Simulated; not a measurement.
C2H4OSi: single-point calculation

C2H4OSi, computed with RKS PBE-D4/def2-TZVPP.

The geometry comes from this level: PBE0-D4/def2-TZVP.

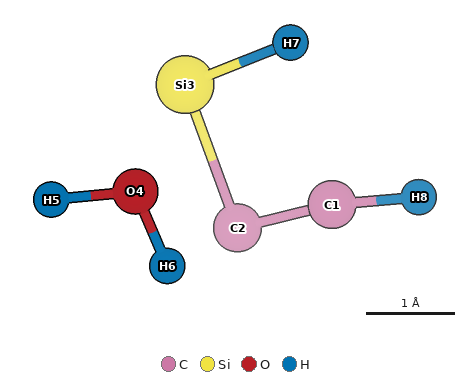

*The input geometry (ball-and-stick view, seen at a tilt; atoms are numbered from 1 in the order of the input).*

The input:
```yaml
crystal:
  periodic: [false, false, false]
  atoms:
    - {symbol: C, position_ang: [0.055694, -1.429928, -0.537976]}
    - {symbol: C, position_ang: [0.131998, -0.582980, -1.458768]}
    - {symbol: Si, position_ang: [1.188291, 0.398973, -0.104919]}
    - {symbol: O, position_ang: [-0.604328, 1.275700, 0.553864]}
    - {symbol: H, position_ang: [-0.639580, 2.184683, 0.232506]}
    - {symbol: H, position_ang: [-1.243672, 0.768730, 0.029562]}
    - {symbol: H, position_ang: [1.185540, -0.479798, 1.153949]}
    - {symbol: H, position_ang: [-0.096166, -2.257855, 0.124094]}
basis:
  gaussian: {orbitals: def2-TZVPP}
hamiltonian: {xc: pbe, dispersion: d4}
```

Hardware: 2 threads of AMD EPYC, 23 GiB of memory available, shared host.

Launch command:
```bash
dft run in.yaml --threads 2 --pin off --events-out ev --progress --plain --max-ram 4352MiB
```

Output:
```
Functional definition: PBE
  name "PBE"
  cite "Perdew, Burke & Ernzerhof, Phys. Rev. Lett. 77, 3865 (1996) doi:10.1103/PhysRevLett.77.3865"
  parent pbe
  parameter kappa = 0.804
  parameter beta = 0.06672455060314922
  exchange = pbe_x(kappa = kappa, mu = beta*pi^2/3)
  correlation = pbe_c(beta = beta)
1035 factors; their error is unknown
mean field evaluation 1: about -12036.5607 eV, gradient 8.4e1 eV
mean field evaluation 2: about -11908.6208 eV, gradient 2.0e2 eV
mean field evaluation 4: about -12048.3398 eV, gradient 4.2e1 eV
mean field evaluation 8: about -12052.9492 eV, gradient 6.4e-1 eV
mean field evaluation 16: about -12052.9251 eV, gradient 7.1e-4 eV
mean field -12052.92513103 eV, -442.9368287993 hartree, gradient 5.4e-5 eV, S^2 0.000000; 0 other end points of the search recorded, 0 dependent functions left out
reference -12052.92516745 eV, -442.9368301378 hartree; 19, 19 occupied and 172, 172 virtual orbitals, 1035 factors
Total energy: -12053.08889433 eV, -442.9428469895 hartree
```

Results in brief:

```csv
quantity,value
outcome,converged
total energy,−12053.0889 eV
mean-field energy,−12052.9252 eV
dispersion energy,−0.1637 eV
SCF solution under orbital rotations,stable
wall time,0.8 s (CPU time 1.5 s)
peak memory,0.22 GiB
```
